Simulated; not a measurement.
**C (charge +6): single-point calculation**

The run: single-point calculation of C (P-1, 10 atoms in the cell, total charge +6). Method and program: DFT, PBEsol, plane waves, PAW, no spin polarisation.

The structure derives from a Materials Project entry. Some settings of this run were made unusual or wrong on purpose. Figures and captions count atoms from 1; the log counts them from 0 in places.

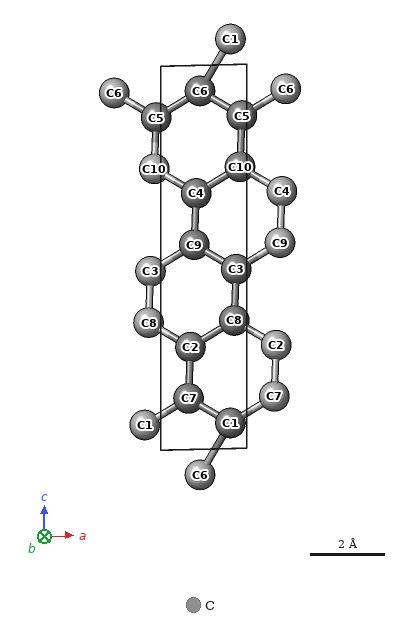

The input geometry (ball-and-stick view of the cell of the calculation, along the b axis; neighbours outside the cell are drawn fainter; atoms are numbered from 1 in the order of the input). Near neighbours in the crystal (not all of them lie inside the picture): C has 3 C at 1.42 to 1.76 Å.

Input file:
```yaml
crystal:
  lattice:
    - [-2.1294220588, -1.2294315772, 0.0088643343]
    - [1.3950280734, 0.0, -3.6324024213]
    - [5.4459541446, -9.0158315659, 0.5817621786]
  atoms:
    - { symbol: C, position: [0.8110906011, 0.1110711175, 0.0666694635] }
    - { symbol: C, position: [0.3444239344, 0.1444044509, 0.2666694635] }
    - { symbol: C, position: [-0.1222427322, 0.1777377842, 0.4666694635] }
    - { symbol: C, position: [0.4110906011, 0.2110711176, 0.6666694635] }
    - { symbol: C, position: [-0.0555760656, 0.2444044509, 0.8666694635] }
    - { symbol: C, position: [0.4555760656, -0.7444044509, 0.9333305365] }
    - { symbol: C, position: [0.3222427322, 0.1222622158, 0.1333305365] }
    - { symbol: C, position: [0.8555760656, 0.1555955491, 0.3333305365] }
    - { symbol: C, position: [0.3889093989, 0.1889288824, 0.5333305365] }
    - { symbol: C, position: [-0.0777572678, 0.2222622158, 0.7333305365] }
basis:
  ecutwfc: 420
kpoints:
  mp_grid: { grid: [11, 7, 3] }
hamiltonian:
  xc: pbesol
scf:
  occupations: { method: gaussian, width: 0.05 }
  max_iter: 50
output:
  forces: true
  eigenvalues: true
  stress: true
total_charge: 6
```

Launched with:
```bash
dft run input.yaml --threads 2 --pin off --max-ram 5120MiB --backend cpu --events-out ev --progress --plain --runs-dir out
```

Output:
```
Engine: dft, x86_64-unknown-linux-gnu
Pseudopotentials: kind: paw
Pseudopotential: C, paw, valence charge 4, recommended cutoff 420 eV (normal), C.paw
Functional definition: PBEsol
  exchange = pbesol_x
  correlation = pbesol_c
Crystal: 10 atoms, lattice volume = 94.943 Å³
Basis set: ecut = 420 eV, 1853 PW (Γ), exchange–correlation on 36×54×144 points (8 copies of the dense FFT grid, shifted against one another)
Bands: 27, of which v1, the nominal top of the filled ones, is band 17 counted from 1 (16 counted from 0)
Symmetry: 2 space group operations
Space group: P-1 (ITA 2), of the structure as read, at distance tolerance 4.6e-5 Å
k-points: 116 of 231
Non-local potential: C, projectors of the file, l = 0: 2, l = 1: 2, l = 2: 1
PAW form: soft (Blöchl's): semilocal exchange-correlation on the pseudo side does not see the compensation charge
PAW frozen core: C, regenerated for the run's functional, and the local potential with it (the file was generated under x = pbe(κ = 0.804, μ = 0.2195149727645171), c = pbe(β = 0.06672455060314922))
PAW one-centre angular grid: C, 110 points (default); XC on 64 Gauss nodes
Initial density: superposition of atomic densities (neutral atoms scaled as one to the charged cell's electrons: chi_scale 0, normalization atom), corrected by the library's trained network
Initial wavefunctions: pseudopotential atomic-orbital guess
Functional: x = pbesol(κ = 0.804, μ = 0.12345679012345678), c = pbesol(β = 0.046)
SCF iter   1: F=—  HF=-2487.149730 eV  |F-HF|=—  |Δ(HF+E_count)|=         —  Δρ=1.05e-1  dr2=1.17e1  ethr=1.77e-3  ⟨swp⟩=7.4  Hψ=16574  notcnv=0  defer=100
preconditioner: auto → LDOS  [metal: Δε(μ)=0.020 eV  Ē_g=13.849 eV  σ=0.050 eV  W_gap=0.22  n_scr=16 (ndim 8)  ℏωp=22.2 eV  f_vac=0.066  D(μ)=1.70/eV (n_scr^D=8)  β→1.0]
SCF iter   2: F=—  HF=-2482.925335 eV  |F-HF|=—  |Δ(HF+E_count)|=    4.22e0  Δρ=4.54e-2  dr2=5.04e0  ethr=1.77e-3  ⟨swp⟩=3.7  Hψ=9111  notcnv=0  defer=407
SCF iter   3: F=—  HF=-2482.501468 eV  |F-HF|=—  |Δ(HF+E_count)|=   4.24e-1  Δρ=8.60e-3  dr2=1.21e-1  ethr=1.77e-3  ⟨swp⟩=2.5  Hψ=6569  notcnv=0  defer=418
SCF iter   4: F=—  HF=-2482.491827 eV  |F-HF|=—  |Δ(HF+E_count)|=   9.64e-3  Δρ=2.44e-3  dr2=5.46e-3  ethr=3.55e-4  ⟨swp⟩=3.0  Hψ=5953  notcnv=0  defer=408
SCF iter   5: F=—  HF=-2482.491704 eV  |F-HF|=—  |Δ(HF+E_count)|=   1.24e-4  Δρ=6.40e-4  dr2=4.39e-4  ethr=1.61e-5  ⟨swp⟩=2.2  Hψ=4546  notcnv=0  defer=408
SCF iter   6: F=—  HF=-2482.491691 eV  |F-HF|=—  |Δ(HF+E_count)|=   1.24e-5  Δρ=1.78e-4  dr2=5.65e-5  ethr=1.29e-6  ⟨swp⟩=2.1  Hψ=4357  notcnv=0  defer=408
SCF iter   7: F=—  HF=-2482.491708 eV  |F-HF|=—  |Δ(HF+E_count)|=   1.72e-5  Δρ=3.81e-5  dr2=4.19e-6  ethr=1.66e-7  ⟨swp⟩=2.8  Hψ=4852  notcnv=0  defer=408
SCF iter   8: F=—  HF=-2482.491708 eV  |F-HF|=—  |Δ(HF+E_count)|=   2.88e-8  Δρ=1.35e-5  dr2=6.77e-7  ethr=1.23e-8  ⟨swp⟩=1.2  Hψ=2943  notcnv=0  defer=408
SCF iter   9: F=-2482.491708 eV  HF=-2482.491708 eV  |F-HF|=3.99e-8  |Δ(HF+E_count)|=   3.83e-8  Δρ=4.11e-6  dr2=4.45e-8  ethr=2.94e-10  ⟨swp⟩=15.0  Hψ=18816  notcnv=0
SCF 1 converged in 9 iterations: F = -2482.491708 eV  dr2 = 4.45e-8
  greatest PAW one-centre occupation: 0.677 electrons in one spin orbital (limit 2), on the C atom at site 8 (counted from 0), in its partial waves of l = 0
SCF converged after 9 iterations
Free energy (F): -2482.491708 eV
Harris-Foulkes:  -2482.491708 eV  (|F-HF|=3.99e-8)
Internal energy: -2482.488798 eV  (E = F + TS)
E sigma→0 (E₀):  -2482.490253 eV
Entropy (-TS):   -0.002910 eV (-0.291 meV/atom)
Fermi energy:    1.677977 eV
--- Per-component energies (eV) ---
  E_band       = -183.236982
  E_kinetic    = 775.541025
  E_local      = -1609.191451  (includes V_loc(G=0)·N_el)
  E_nonlocal   = 260.791649
  E_hartree    = 474.848942
  E_xc         = -407.648949
  E_vxc        = -502.164761  (∫ρ·V_xc dr)
  E_paw        = -945.455167  (= ΣΔE_a)
  E_vpaw       = -57.910987  (= ΣTr[D̂ρ^β])
  E_aug_tail   = 0.000056  (compensation charges beyond the density's cutoff)
  E_ewald      = -1031.585909
  E_core_change = 0.211005  (= ΣΔE_core)
  E_smearing   = -0.002910  (= −TS)
  E_closure    = -0.000000  (closes the sum)
  E_deformation_potential = 77.299315  (in the stress; not in F)
  Σ components = -2482.491708   (vs F -2482.491708, Δ=0.00e0)
--- Forces (eV/Å), atoms counted from 1 ---
  atom   1  C      3.15101437     0.71604629     1.50491599
  atom   2  C      0.70429181    -1.43514151    -0.84542134
  atom   3  C     -0.05129849    -0.12288136     0.15062289
  atom   4  C      0.18903383    -0.70881664    -0.23105409
  atom   5  C      1.26495148    -2.99142605    -0.70732401
  atom   6  C     -3.15101437    -0.71604629    -1.50491599
  atom   7  C     -1.26495148     2.99142605     0.70732401
  atom   8  C     -0.18903383     0.70881664     0.23105409
  atom   9  C      0.05129849     0.12288136    -0.15062289
  atom  10  C     -0.70429181     1.43514151     0.84542134
  max |Σ_I F_I| component: 1.11e-16 eV/Å
--- Stress (GPa, compression-positive) ---
       62.507033      -0.391523       3.628493
       -0.391520      41.839618       0.427721
        3.628496       0.427720      -0.563326
  P = ⅓ Tr σ = 34.5944 GPa (345.944 kbar)
--- Band table (eV; the first three rows and the last of 116) ---
  k-point 0: bands = ["-15.1240", "-13.7469", "-13.6367", "-11.1591", "-10.8858", "-6.6181", "-6.3014", "-2.4364", "-1.9163", "-1.3653", "-1.2553", "-1.0846", "-0.8457", "-0.3437", "-0.1989", "0.4884", "1.2580", "1.5580", "2.5067", "2.9196", "8.2331", "8.4256", "10.4296", "11.4735", "12.2427", "12.8920", "13.1039"]
  k-point 1: bands = ["-15.1038", "-14.0895", "-13.0157", "-12.1098", "-9.8577", "-7.9244", "-4.8242", "-3.0359", "-2.3075", "-1.5839", "-1.4510", "-0.9329", "-0.5677", "-0.0219", "0.2083", "0.6620", "1.0396", "1.3925", "2.1437", "3.2726", "7.4829", "9.4101", "10.2092", "11.2473", "12.5621", "12.8111", "12.8934"]
  k-point 2: bands = ["-15.1079", "-13.7318", "-13.6190", "-11.1495", "-10.8742", "-6.6165", "-6.2965", "-2.4396", "-2.0140", "-1.4319", "-1.2613", "-1.1300", "-0.8741", "-0.4970", "-0.2579", "0.4867", "1.2556", "1.4982", "2.4205", "2.9074", "8.1638", "8.4544", "10.4190", "11.7086", "12.2487", "13.0379", "13.1617"]
  k-point 115: bands = ["-11.6257", "-10.7166", "-10.0698", "-9.5649", "-9.0986", "-8.5666", "-7.8433", "-7.4033", "-6.6758", "-5.4736", "-4.3990", "-3.6903", "-2.3134", "-2.0413", "1.3484", "2.2086", "2.7173", "3.2591", "3.5604", "3.8596", "4.7904", "5.0369", "7.5561", "7.6866", "7.9707", "8.9648", "13.8045"]
```

Outcome:

```json
{"quantity": "outcome", "value": "converged"}
{"quantity": "space group (tolerance 0.01 Å)", "value": "P-1 (2)"}
{"quantity": "electrons treated", "value": "34"}
{"quantity": "free energy", "value": "−2482.4917 eV"}
{"quantity": "Fermi energy", "value": "1.678 eV"}
{"quantity": "gap on the k-point mesh", "value": "none (metallic)"}
{"quantity": "pressure", "value": "34.59 GPa"}
{"quantity": "largest force (length of the vector)", "value": "3.565 eV/Å"}
{"quantity": "hardware", "value": "2 threads of AMD EPYC (Zen 3), 32 GiB of memory available, shared host"}
{"quantity": "wall time", "value": "14 s (CPU time 27 s)"}
{"quantity": "peak memory", "value": "0.55 GiB"}
```

This input holds a deliberate fault: a charge that the system can't hold (`total_charge`). The cell cannot bind or give up so many electrons; the background charge dominates. The run converged all the same; its numbers are those of the faulty input and shouldn't be used.
